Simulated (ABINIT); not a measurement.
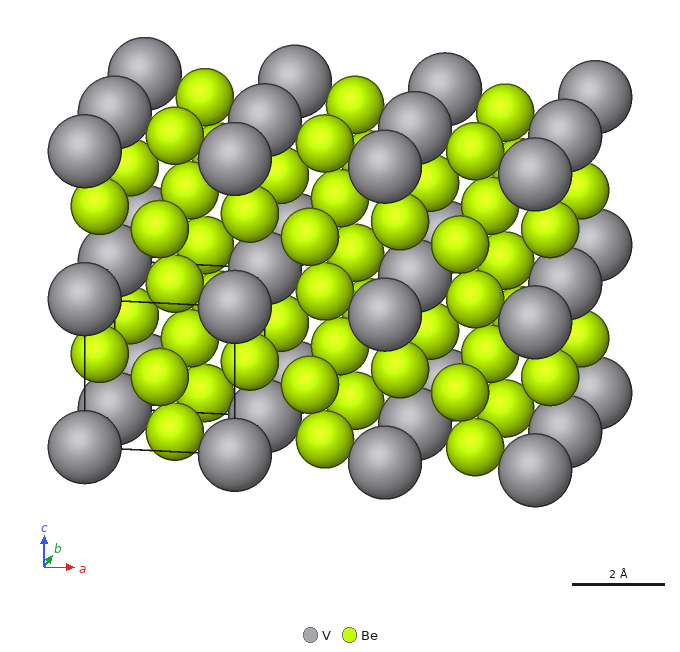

**Figure 1.** The structure (spheres-only view of the cell of the calculation, repeated 3 × 2 × 2, seen slightly off an axis). An atom can appear more than once, as a periodic image.

## Hubbard response calculation, with input and output: Be3V (part 1 of 4)

The run: hubbard response calculation of Be3V (4 atoms in the cell). Method and program: Kohn-Sham DFT of a periodic cell, LDA, DFT+U, JTH PAW LDA v2.0, spin-polarised (ABINIT 10.8.3).

The structure was made by swapping elements on the sites of another compound; it need not be a known phase.

**Output**
```
.Version 10.8.3 of ABINIT
 DATASET    1 : space group P1 (#  1); Bravais aP (primitive triclinic)
================================================================================
 Values of the parameters that define the memory need for DATASET  1.
     intxc =       0    ionmov =       0      iscf =      17    lmnmax =      18
     lnmax =       6     mgfft =      27  mpssoang =       3    mqgrid =    3001
     natom =       4  nloc_mem =       2    nspden =       2   nspinor =       1
    nsppol =       2      nsym =       1    n1xccc =       1    ntypat =       2
    occopt =       7   xclevel =       1
       mpw =        1004          nfft =       19683          nkpt =          36
 PAW method is used; the additional fine FFT grid is defined by:
   mgfftf=        36    nfftf =     46656
================================================================================
================================================================================

 DATASET    2 : space group P1 (#  1); Bravais aP (primitive triclinic)
================================================================================
 Values of the parameters that define the memory need for DATASET  2.
     intxc =       0    ionmov =       0      iscf =      17    lmnmax =      18
     lnmax =       6     mgfft =      27  mpssoang =       3    mqgrid =    3001
     natom =       4  nloc_mem =       2    nspden =       2   nspinor =       1
    nsppol =       2      nsym =       1    n1xccc =       1    ntypat =       2
    occopt =       7   xclevel =       1
       mpw =        1004          nfft =       19683          nkpt =          36
 PAW method is used; the additional fine FFT grid is defined by:
   mgfftf=        36    nfftf =     46656
================================================================================
================================================================================

 DATASET    3 : space group P1 (#  1); Bravais aP (primitive triclinic)
================================================================================
 Values of the parameters that define the memory need for DATASET  3.
     intxc =       0    ionmov =       0      iscf =      17    lmnmax =      18
     lnmax =       6     mgfft =      27  mpssoang =       3    mqgrid =    3001
     natom =       4  nloc_mem =       2    nspden =       2   nspinor =       1
    nsppol =       2      nsym =       1    n1xccc =       1    ntypat =       2
    occopt =       7   xclevel =       1
       mpw =        1004          nfft =       19683          nkpt =          36
 PAW method is used; the additional fine FFT grid is defined by:
   mgfftf=        36    nfftf =     46656
================================================================================
================================================================================

--------------------------------------------------------------------------------
------------- Echo of variables that govern the present computation ------------
--------------------------------------------------------------------------------
 -outvars: echo values of preprocessed input variables --------
            acell      1.0000000000E+00  1.0000000000E+00  1.0000000000E+00 Bohr
              amu      5.09415000E+01  9.01218200E+00
         atvshift1      -0.00367   -0.00367   -0.00367   -0.00367   -0.00367
                         0.00367    0.00367    0.00367    0.00367    0.00367
                         0.00000    0.00000    0.00000    0.00000    0.00000
                         0.00000    0.00000    0.00000    0.00000    0.00000
                         0.00000    0.00000    0.00000    0.00000    0.00000
                         0.00000    0.00000    0.00000    0.00000    0.00000
                         0.00000    0.00000    0.00000    0.00000    0.00000
                         0.00000    0.00000    0.00000    0.00000    0.00000
         atvshift2       0.00184    0.00184    0.00184    0.00184    0.00184
                        -0.00184   -0.00184   -0.00184   -0.00184   -0.00184
                         0.00000    0.00000    0.00000    0.00000    0.00000
                         0.00000    0.00000    0.00000    0.00000    0.00000
                         0.00000    0.00000    0.00000    0.00000    0.00000
                         0.00000    0.00000    0.00000    0.00000    0.00000
                         0.00000    0.00000    0.00000    0.00000    0.00000
                         0.00000    0.00000    0.00000    0.00000    0.00000
         atvshift3       0.00367    0.00367    0.00367    0.00367    0.00367
                        -0.00367   -0.00367   -0.00367   -0.00367   -0.00367
                         0.00000    0.00000    0.00000    0.00000    0.00000
                         0.00000    0.00000    0.00000    0.00000    0.00000
                         0.00000    0.00000    0.00000    0.00000    0.00000
                         0.00000    0.00000    0.00000    0.00000    0.00000
                         0.00000    0.00000    0.00000    0.00000    0.00000
                         0.00000    0.00000    0.00000    0.00000    0.00000
           diemix      4.50000000E-01
        dmatpuopt           3
             ecut      1.90000000E+01 Hartree
           irdwfk           1
              ixc           7
           jdtset        1    2    3
           kptopt           2
         kptrlatt        4    0    0      0    4    0      0    0    4
          kptrlen      2.51967984E+01
            lpawu           2      -1
         macro_uj        4
            natom           4
            nband          17
        natvshift        5
           ndtset           3
            ngfft          27      27      27
          ngfftdg          36      36      36
             nkpt          36
            nline           3
           nspden           2
           nsppol           2
            nstep         120
             nsym           1
           ntypat           2
           occopt           7
        pawecutdg      3.80000000E+01 Hartree
           pawujv1    -3.6749322176E-03 Hartree
           pawujv2     1.8374661088E-03 Hartree
           pawujv3     3.6749322176E-03 Hartree
           prtden           0
        prtebands           0
           prteig           0
            prtwf           0
            rprim      6.2991996090E+00  0.0000000000E+00  0.0000000000E+00
                       0.0000000000E+00  6.2991996090E+00  0.0000000000E+00
                       0.0000000000E+00  0.0000000000E+00  6.2991996090E+00
          spgroup           1
           spinat      0.0000000000E+00  0.0000000000E+00  2.0000000000E+00
                       0.0000000000E+00  0.0000000000E+00  0.0000000000E+00
                       0.0000000000E+00  0.0000000000E+00  0.0000000000E+00
                       0.0000000000E+00  0.0000000000E+00  0.0000000000E+00
           tolvrs      1.00000000E-09
           tsmear      3.67493000E-03 Hartree
            typat      1  2  2  2
          usepawu           1
           useylm           1
           xangst      0.0000000000E+00  0.0000000000E+00  0.0000000000E+00
                       0.0000000000E+00  1.6666964389E+00  1.6666964389E+00
                       1.6666964389E+00  0.0000000000E+00  1.6666964389E+00
                       1.6666964389E+00  1.6666964389E+00  0.0000000000E+00
            xcart      0.0000000000E+00  0.0000000000E+00  0.0000000000E+00
                       0.0000000000E+00  3.1495998045E+00  3.1495998045E+00
                       3.1495998045E+00  0.0000000000E+00  3.1495998045E+00
                       3.1495998045E+00  3.1495998045E+00  0.0000000000E+00
             xred      0.0000000000E+00  0.0000000000E+00  0.0000000000E+00
                       0.0000000000E+00  5.0000000000E-01  5.0000000000E-01
                       5.0000000000E-01  0.0000000000E+00  5.0000000000E-01
                       5.0000000000E-01  5.0000000000E-01  0.0000000000E+00
            znucl       23.00000    4.00000

================================================================================

 chkinp: Checking input parameters for consistency, jdtset=   1.

 chkinp: Checking input parameters for consistency, jdtset=   2.

 chkinp: Checking input parameters for consistency, jdtset=   3.

================================================================================
== DATASET  1 ==================================================================

--- !DatasetInfo
iteration_state: {dtset: 1, }
dimensions: {natom: 4, nkpt: 36, mband: 17, nsppol: 2, nspinor: 1, nspden: 2, mpw: 1004, }
cutoff_energies: {ecut:  19.0, pawecutdg:  38.0, }
electrons: {nelect:   2.50000000E+01, charge:   0.00000000E+00, occopt:   7.00000000E+00, tsmear:   3.67493000E-03, }
meta: {optdriver: 0, ionmov: 0, optcell: 0, iscf: 17, paral_kgb: 0, }
...

 Exchange-correlation functional for the present dataset will be:
  LDA: Perdew-Wang 92 LSD fit to Ceperley-Alder data - ixc=7
  J.P.Perdew and Y.Wang, PRB 45, 13244 (1992)

 Real(R)+Recip(G) space primitive vectors, cartesian coordinates (Bohr,Bohr^-1):
 R(1)=  6.2991996  0.0000000  0.0000000  G(1)=  0.1587503  0.0000000  0.0000000
 R(2)=  0.0000000  6.2991996  0.0000000  G(2)=  0.0000000  0.1587503  0.0000000
 R(3)=  0.0000000  0.0000000  6.2991996  G(3)=  0.0000000  0.0000000  0.1587503
 Unit cell volume ucvol=  2.4995171E+02 bohr^3
 Angles (23,13,12)=  9.00000000E+01  9.00000000E+01  9.00000000E+01 degrees

 Coarse grid specifications (used for wave-functions):

 getcut: wavevector=  0.0000  0.0000  0.0000  ngfft=  27  27  27
         ecut(hartree)=     19.000   => boxcut(ratio)=   2.10352

 Fine grid specifications (used for densities):

 getcut: wavevector=  0.0000  0.0000  0.0000  ngfft=  36  36  36
         ecut(hartree)=     38.000   => boxcut(ratio)=   2.05949

--- Pseudopotential description ------------------------------------------------
- pspini: atom type   1  psp file is ./V.LDA_PW-JTH.xml
 Pseudopotential format is: paw10
 basis_size (lnmax)=  6 (lmn_size= 18), orbitals=   0   0   1   1   2   2
 Spheres core radius: rc_sph= 2.21062609
 Shapefunction is BESSEL type: shapef(r,l)=aa(1,l)*jl(q(1,l)*r)+aa(2,l)*jl(q(2,l)*r)
 Radius for shape functions =  2.01138968
 Compensation charge density is not taken into account in XC energy/potential

- pspini: atom type   2  psp file is ./Be.LDA_PW-JTH.xml
 Pseudopotential format is: paw10
 basis_size (lnmax)=  4 (lmn_size=  8), orbitals=   0   0   1   1
 Spheres core radius: rc_sph= 1.60727588
 Shapefunction is SIN type: shapef(r)=[sin(pi*r/rshp)/(pi*r/rshp)]**2
 Radius for shape functions =  1.40108027
 Compensation charge density is not taken into account in XC energy/potential

   8.30190157E+02                                ecore*ucvol(ha*bohr**3)
--------------------------------------------------------------------------------

-inwffil : will read wavefunctions from disk file runi_DS1_WFK

 ******************************************
 DFT+U Method used: FLL
 ******************************************

================================================================================

--- !BeginCycle
iteration_state: {dtset: 1, }
solver: {iscf: 17, nstep: 120, nline: 3, wfoptalg: 10, }
tolerances: {tolvrs: 1.00E-09, }
...

     iter   Etot(hartree)      deltaE(h)  residm     nres2   difmagsph maxmagsph
 ETOT  1  -115.99274379029    -1.160E+02 1.502E-04 1.892E-02 7.380E-02 7.380E-02
 ETOT  2  -115.99276856508    -2.477E-05 1.214E-04 6.513E-03 4.663E-03 7.847E-02
 ETOT  3  -115.99279533815    -2.677E-05 3.114E-04 1.269E-02 1.214E-02 9.061E-02
 ETOT  4  -115.99280256451    -7.226E-06 9.139E-05 2.072E-03 1.215E-03 9.182E-02
 ETOT  5  -115.99281059443    -8.030E-06 2.458E-04 1.852E-04 1.136E-02 1.032E-01
 ETOT  6  -115.99281634694    -5.753E-06 6.813E-05 2.527E-04 1.859E-03 1.050E-01
 ETOT  7  -115.99281659837    -2.514E-07 1.549E-04 1.236E-05 2.077E-04 1.052E-01
 ETOT  8  -115.99281698616    -3.878E-07 4.878E-05 3.181E-06 1.511E-03 1.067E-01
 ETOT  9  -115.99281701602    -2.986E-08 1.044E-04 2.058E-06 5.598E-05 1.067E-01
 ETOT 10  -115.99281701544     5.799E-10 3.290E-05 7.735E-08 2.374E-05 1.067E-01
 ETOT 11  -115.99281701558    -1.425E-10 7.017E-05 2.632E-08 3.742E-05 1.067E-01
 ETOT 12  -115.99281701557     1.020E-11 2.184E-05 1.002E-09 9.082E-06 1.067E-01
 ETOT 13  -115.99281701558    -4.221E-12 4.654E-05 7.496E-11 5.744E-06 1.067E-01

 At SCF step   13       nres2   =  7.50E-11 < tolvrs=  1.00E-09 =>converged.

 Cartesian components of stress tensor (hartree/bohr^3)
  sigma(1 1)=  1.27318635E-04  sigma(3 2)= -6.55008712E-12
  sigma(2 2)=  1.27318699E-04  sigma(3 1)= -1.28574315E-11
  sigma(3 3)=  1.27318576E-04  sigma(2 1)= -8.85528520E-12

--- !ResultsGS
iteration_state: {dtset: 1, }
comment   : Summary of ground state results
lattice_vectors:
- [  6.2991996,   0.0000000,   0.0000000, ]
- [  0.0000000,   6.2991996,   0.0000000, ]
- [  0.0000000,   0.0000000,   6.2991996, ]
lattice_lengths: [   6.29920,    6.29920,    6.29920, ]
lattice_angles: [ 90.000,  90.000,  90.000, ] # degrees, (23, 13, 12)
lattice_volume:   2.4995171E+02
convergence: {deltae: -4.221E-12, res2:  7.496E-11, residm:  4.654E-05, diffor: null, }
etotal    :  -1.15992817E+02
entropy   :   0.00000000E+00
fermie    :   2.75707587E-01
cartesian_stress_tensor: # hartree/bohr^3
- [  1.27318635E-04,  -8.85528520E-12,  -1.28574315E-11, ]
- [ -8.85528520E-12,   1.27318699E-04,  -6.55008712E-12, ]
- [ -1.28574315E-11,  -6.55008712E-12,   1.27318576E-04, ]
pressure_GPa:  -3.7458E+00
xred      :
- [  0.0000E+00,   0.0000E+00,   0.0000E+00,  V]
- [  0.0000E+00,   5.0000E-01,   5.0000E-01, Be]
- [  5.0000E-01,   0.0000E+00,   5.0000E-01, Be]
- [  5.0000E-01,   5.0000E-01,   0.0000E+00, Be]
cartesian_forces: # hartree/bohr
- [  3.87890901E-09,   3.00725359E-10,  -1.19239947E-10, ]
- [ -4.89185304E-10,   1.02510825E-09,   6.55865290E-10, ]
- [ -2.24646159E-09,  -5.01817822E-10,  -6.81664641E-11, ]
- [ -1.14326211E-09,  -8.24015789E-10,  -4.68458878E-10, ]
force_length_stats: {min:   1.31160530E-09, max:   3.89237575E-09, mean:   2.24797796E-09, }
...

 Integrated electronic and magnetization densities in atomic spheres:
 ------------------------------------------------------------------------------------------------------------
 Radius=ratsph(iatom), smearing ratsm=  0.0000. Diff(up-dn)=approximate z local magnetic moment.
    Atom    Radius    up_density   dn_density  Total(up+dn)  Diff(up-dn)
    1  V   2.21063     5.711003     5.604339     11.315343     0.106664
    2 Be   1.60728     1.313161     1.317785      2.630947    -0.004624
    3 Be   1.60728     1.313161     1.317785      2.630947    -0.004624
    4 Be   1.60728     1.313161     1.317785      2.630947    -0.004624
 ------------------------------------------------------------------------------------------------------------
  Sum:                 9.650488     9.557696     19.208183     0.092792
 Total magnetization (from the atomic spheres):                0.092792
 Total magnetization (exact up - dn):                          0.073670

 ---------- DFT+U DATA ---------------------------------------------------

 ====== For Atom     1, occupations for correlated orbitals. lpawu =   2

 Atom   1. Occ. for lpawu and for spin  1 =   1.48577
 Atom   1. Occ. for lpawu and for spin  2 =   1.37523
 => On atom   1,  local Mag. for lpawu is       -0.110542

 == Occupation matrix for correlated orbitals:

 Occupation matrix for spin  1
     0.34197    0.00000    0.00000    0.00000    0.00000
     0.00000    0.34197    0.00000    0.00000   -0.00000
     0.00000    0.00000    0.22994   -0.00000    0.00000
     0.00000    0.00000   -0.00000    0.34197   -0.00000
     0.00000   -0.00000    0.00000   -0.00000    0.22994

 Occupation matrix for spin  2
     0.31262   -0.00000    0.00000   -0.00000   -0.00000
    -0.00000    0.31262    0.00000   -0.00000   -0.00000
     0.00000    0.00000    0.21868    0.00000    0.00000
    -0.00000   -0.00000    0.00000    0.31262    0.00000
    -0.00000   -0.00000    0.00000    0.00000    0.21868

 ---------- calculate U, (J) start ----------

 All pawujat  ok and equal to   1
 macro_uj=4 and nspden=2, Hunds J determination -- L. MacEnulty August 2021

*********************************************************************
************************  Linear Response J  ************************

 Info printed for perturbed atom:    1
```

The ABINIT run behind this (4 atoms in its input) took 1.8 min of wall time on one thread of Arm Neoverse V2. The host was shared with other jobs.
